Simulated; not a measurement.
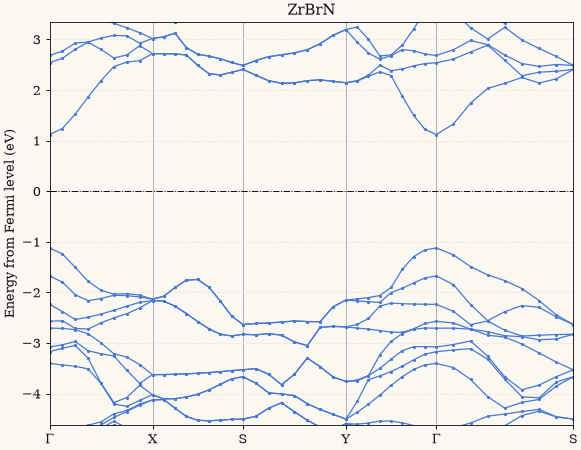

Band structure. Energies are counted from the Fermi level.

The material is ZrBrN (slab), 6 atoms in the cell.

Method: DFT r2SCAN, scalar-relativistic, plane waves, PAW, no spin polarisation, 8×8×1 k mesh, 500 eV cutoff, Gaussian smearing of 0.02 eV.

### Read off the fundamental gap and say whether it is direct.

The bands leave a gap. The gap along this path is 2.24 eV and direct: both edges lie at Γ.

### How much do the top valence band and the lowest conduction band disperse along the path?

The top valence band spans 1.5 eV and the lowest conduction band 1.6 eV.

### What are the direct gaps at Y, Γ and X?

The direct gaps are 4.29 eV at Y, 2.24 eV at Γ and 4.85 eV at X.

The r2SCAN single point behind this (6 atoms in its input) took 54 s of wall time on 2 threads (processor not recorded). The program was a development build.
